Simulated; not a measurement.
Run report: ScAu$_{2}$, single-point calculation

System: ScAu$_{2}$ (3 atoms in the cell).
Method: DFT PBE, scalar-relativistic, plane waves, PAW, no spin polarisation.

The structure derives from a Materials Project entry. It belongs to a series of runs on one base structure; here: the database's cell and atoms. Figures and captions count atoms from 1; the log counts them from 0 in places.

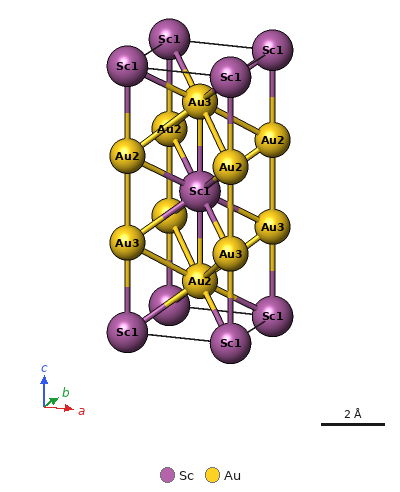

Fig. 1: The structure (ball-and-stick view of the cell 2 times as large as that of the calculation, set on its symmetry axes, seen slightly off an axis; atoms are numbered from 1 in the order of the input).

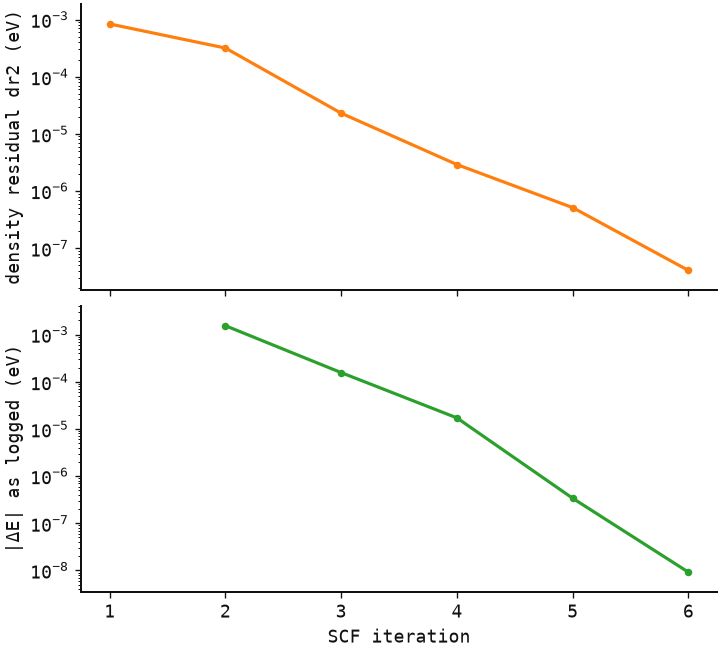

Fig. 2: Convergence of the self-consistent field: density residual dr2 and size of the energy change against the SCF iteration. The residual falls at every step.

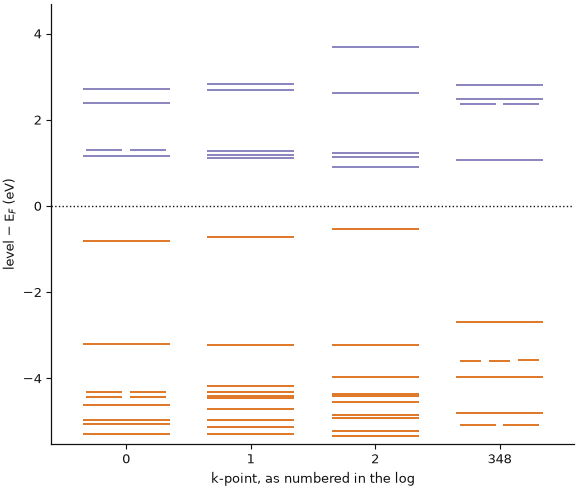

Fig. 3: Kohn–Sham levels near the Fermi level (dotted) at the few k-points that the log prints; levels within 0.02 eV of each other stand side by side. The system is metallic on the full mesh.

The input and output of the run follow.

## Input file
```yaml
crystal:
  lattice:
    - [-1.7720936272, 1.7720936272, 4.388505034]
    - [1.7720936272, -1.7720936272, 4.388505034]
    - [1.7720936272, 1.7720936272, -4.388505034]
  atoms:
    - { symbol: Sc, position: [0.0, 0.0, 0.0] }
    - { symbol: Au, position: [0.66310853, 0.66310853, 0.0] }
    - { symbol: Au, position: [0.33689147, 0.33689147, 0.0] }
basis:
  ecutwfc: 420
kpoints:
  mp_grid: { grid: [16, 16, 16] }
hamiltonian:
  xc: pbe
scf:
  occupations: { method: gaussian, width: 0.1 }
output:
  forces: true
  stress: true
  eigenvalues: true
  populations: true
```

Launch command:
```bash
dft run input.yaml --threads 1 --pin off --max-ram 2560MiB --backend cpu --events-out ev --progress --plain --runs-dir out
```

## Log
```
basis.fft_grid_basis auto: the FFT boxes are laid along the combinations [[1, 0, 1], [0, 1, 1], [0, 0, 1]] of the cell's own vectors, 3.544, 3.544 and 5.054 Å long. The dense box has 24×24×36 points. Along the cell's own vectors, as sized, it would have 36×36×36, 2.25 times as many. Of the 16 symmetry operations that the crystal satisfies within crystal.symmetry.tolerance (time reversal apart; of a slab, those that keep its plane) the dense box along the cell's own vectors carries 16, and the one as laid loses 12 of those. basis.fft_grid_basis: typed keeps the cell's own vectors: state it where this run's energies or levels are differenced outside the engine with another run's, or held beside a run that keeps those vectors.
Engine: dft, x86_64-unknown-linux-gnu
Pseudopotentials: kind: paw
Pseudopotential: Sc, paw, valence charge 11, recommended cutoff 420 eV (normal), Sc.paw
Pseudopotential: Au, paw, valence charge 19, recommended cutoff 420 eV (normal), Au.paw
Functional definition: PBE
  parameter kappa = 0.804
  parameter beta = 0.06672455060314922
  exchange = pbe_x(kappa = kappa, mu = beta*pi^2/3)
  correlation = pbe_c(beta = beta)
Crystal: 3 atoms, lattice volume = 55.125 Å³
Basis set: ecut = 420 eV, 1079 PW (Γ), FFT grids on a1+a3, a2+a3, a3, exchange–correlation on 48×48×72 points (8 copies of the dense FFT grid, shifted against one another)
Bands: 30, of which v1, the nominal top of the filled ones, is band 25 counted from 1 (24 counted from 0)
Symmetry: 16 space group operations
Space group: I4/mmm (ITA 139), of the structure as read, at distance tolerance 3.8e-5 Å
k-points: 349 of 4096
Non-local potential: Sc, projectors of the file, l = 0: 3, l = 1: 2, l = 2: 3, l = 3: 1
Non-local potential: Au, projectors of the file, l = 0: 3, l = 1: 2, l = 2: 2, l = 3: 1
PAW form: soft (Blöchl's): semilocal exchange-correlation on the pseudo side does not see the compensation charge
PAW one-centre angular grid: Sc, 590 points (default); XC on 64 Gauss nodes
PAW one-centre angular grid: Au, 590 points (default); XC on 64 Gauss nodes
Initial density: superposition of atomic densities (neutral atoms: chi_scale 0, normalization atom), corrected by the library's trained network
Initial wavefunctions: pseudopotential atomic-orbital guess
Functional: x = pbe(κ = 0.804, μ = 0.2195149727645171), c = pbe(β = 0.06672455060314922)
SCF iter   1: F=—  HF=-28436.951117 eV  |F-HF|=—  |Δ(HF+E_count)|=         —  Δρ=2.00e-3  dr2=8.40e-4  ethr=1.77e-3  ⟨swp⟩=4.0  Hψ=34080  notcnv=0
preconditioner: auto → Kerker (q_TF=auto, 2.675 Å⁻¹)  [metal: Δε(μ)=0.009 eV  Ē_g=6.713 eV  σ=0.100 eV  W_gap=0.05  n_scr=14 (ndim 8)  ℏωp=25.0 eV  f_vac=0.000  D(μ)=1.02/eV (n_scr^D=2)]
SCF iter   2: F=—  HF=-28436.952653 eV  |F-HF|=—  |Δ(HF+E_count)|=   1.54e-3  Δρ=1.16e-3  dr2=3.18e-4  ethr=1.71e-6  ⟨swp⟩=2.4  Hψ=19183  notcnv=0
SCF iter   3: F=—  HF=-28436.952809 eV  |F-HF|=—  |Δ(HF+E_count)|=   1.56e-4  Δρ=1.78e-4  dr2=2.30e-5  ethr=6.50e-7  ⟨swp⟩=2.0  Hψ=15345  notcnv=0
SCF iter   4: F=—  HF=-28436.952792 eV  |F-HF|=—  |Δ(HF+E_count)|=   1.71e-5  Δρ=7.10e-5  dr2=2.90e-6  ethr=4.70e-8  ⟨swp⟩=2.2  Hψ=14164  notcnv=0
SCF iter   5: F=—  HF=-28436.952792 eV  |F-HF|=—  |Δ(HF+E_count)|=   3.38e-7  Δρ=2.50e-5  dr2=5.11e-7  ethr=5.91e-9  ⟨swp⟩=2.2  Hψ=15504  notcnv=0
SCF iter   6: F=-28436.952792 eV  HF=-28436.952792 eV  |F-HF|=1.36e-8  |Δ(HF+E_count)|=   9.16e-9  Δρ=8.11e-6  dr2=4.06e-8  ethr=2.04e-10  ⟨swp⟩=7.1  Hψ=38478  notcnv=0
SCF 1 converged in 6 iterations: F = -28436.952792 eV  dr2 = 4.06e-8
  greatest PAW one-centre occupation: 1.000 electrons in one spin orbital (limit 2), on the Au atom at site 2 (counted from 0), in its partial waves of l = 0
SCF converged after 6 iterations
Free energy (F): -28436.952792 eV
Harris-Foulkes:  -28436.952792 eV  (|F-HF|=1.36e-8)
Internal energy: -28436.947665 eV  (E = F + TS)
E sigma→0 (E₀):  -28436.950229 eV
Entropy (-TS):   -0.005126 eV (-1.709 meV/atom)
Fermi energy:    17.228406 eV
--- Per-component energies (eV) ---
  E_band       = -646.590168
  E_kinetic    = 1471.518724
  E_local      = -4633.430237  (includes V_loc(G=0)·N_el)
  E_nonlocal   = 224.421989
  E_hartree    = 1905.027782
  E_xc         = -563.300096
  E_vxc        = -683.551974  (∫ρ·V_xc dr)
  E_paw        = -20366.001101  (= ΣΔE_a)
  E_vpaw       = -835.602226  (= ΣTr[D̂ρ^β])
  E_aug_tail   = 0.002819  (compensation charges beyond the density's cutoff)
  E_ewald      = -6475.187545
  E_smearing   = -0.005126  (= −TS)
  E_closure    = 0.000000  (closes the sum)
  Σ components = -28436.952792   (vs F -28436.952792, Δ=0.00e0)
--- Forces (eV/Å), atoms counted from 1 ---
  atom   1  Sc     0.00000000     0.00000000    -0.00000000
  atom   2  Au     0.00000000     0.00000000     0.00249071
  atom   3  Au    -0.00000000     0.00000000    -0.00249071
  max |Σ_I F_I| component: 2.08e-17 eV/Å
--- Stress (GPa, compression-positive) ---
        2.307311      -0.000000       0.000000
       -0.000000       2.307311       0.000000
        0.000000       0.000000       2.265854
  P = ⅓ Tr σ = 2.2935 GPa (22.935 kbar)
--- Band table (eV; the first three rows and the last of 349) ---
  k-point 0: bands = ["-88.7086", "-88.7002", "-40.1973", "-40.1331", "-40.1331", "-40.0959", "-40.0806", "-40.0806", "-32.6006", "-11.2166", "-11.1892", "-11.1892", "8.5672", "11.4632", "11.9278", "12.1632", "12.2637", "12.6177", "12.8070", "12.8070", "12.9205", "12.9205", "14.0157", "16.4206", "18.3876", "18.5324", "18.5324", "19.6196", "19.9399", "22.9168"]
  k-point 1: bands = ["-88.7084", "-88.7003", "-40.1971", "-40.1337", "-40.1329", "-40.0945", "-40.0828", "-40.0806", "-32.6000", "-11.2157", "-11.1931", "-11.1926", "8.6817", "11.4954", "11.9478", "12.1059", "12.2510", "12.5141", "12.7817", "12.8087", "12.9036", "13.0517", "13.9968", "16.5031", "18.3420", "18.4037", "18.4943", "19.9267", "20.0498", "22.9431"]
  k-point 2: bands = ["-88.7081", "-88.7007", "-40.1966", "-40.1353", "-40.1321", "-40.0910", "-40.0891", "-40.0806", "-32.5983", "-11.2131", "-11.2041", "-11.2022", "9.0104", "11.5889", "11.8917", "11.9978", "12.3042", "12.3737", "12.6893", "12.8171", "12.8590", "13.2656", "13.9990", "16.7044", "18.1295", "18.3717", "18.4638", "19.8420", "20.9268", "23.0288"]
  k-point 348: bands = ["-88.7063", "-88.7025", "-40.1597", "-40.1387", "-40.1387", "-40.1343", "-40.0750", "-40.0750", "-32.5991", "-11.2248", "-11.1881", "-11.1881", "10.1704", "10.9308", "11.0238", "11.6276", "12.1542", "12.1542", "12.4160", "13.2571", "13.6361", "13.6361", "13.6513", "14.5407", "18.2846", "19.5962", "19.5962", "19.7197", "20.0473", "21.9667"]
--- Löwdin populations: 3 sites ---
  site symbol       q [e]
     0     Sc     10.8379
     1     Au     18.8059
     2     Au     18.8059
  spilling = 0.011229 (of n_electrons = 49.000000)
```

## File populations.tsv
```
# site	symbol	l	j	q
# orbitals = lowdin
# n_electrons = 49.000000
# spilling = 0.011229
0	Sc	0_3S	-	1.981270
0	Sc	0_4S	-	0.852079
0	Sc	1_3P	-	5.998012
0	Sc	2_3D	-	2.006536
1	Au	0_5S	-	1.985746
1	Au	0_6S	-	1.204392
1	Au	1_5P	-	5.992564
1	Au	2_5D	-	9.623240
2	Au	0_5S	-	1.985746
2	Au	0_6S	-	1.204392
2	Au	1_5P	-	5.992564
2	Au	2_5D	-	9.623240
```

## Results in brief

- outcome: converged
- space group (tolerance 0.01 Å): I4/mmm (139)
- electrons treated: 49
- free energy: −28436.9528 eV
- Fermi energy: 17.228 eV
- gap on the k-point mesh: none (metallic)
- pressure: 2.29 GPa
- largest force (length of the vector): 0.002 eV/Å
- hardware: 1 thread of Intel Xeon @ 2.90GHz (Ice Lake), 64 GiB of memory available, shared host
- wall time: 22 s
- peak memory: 0.69 GiB

## Remarks

Spin–orbit coupling is left out, which matters for Au.
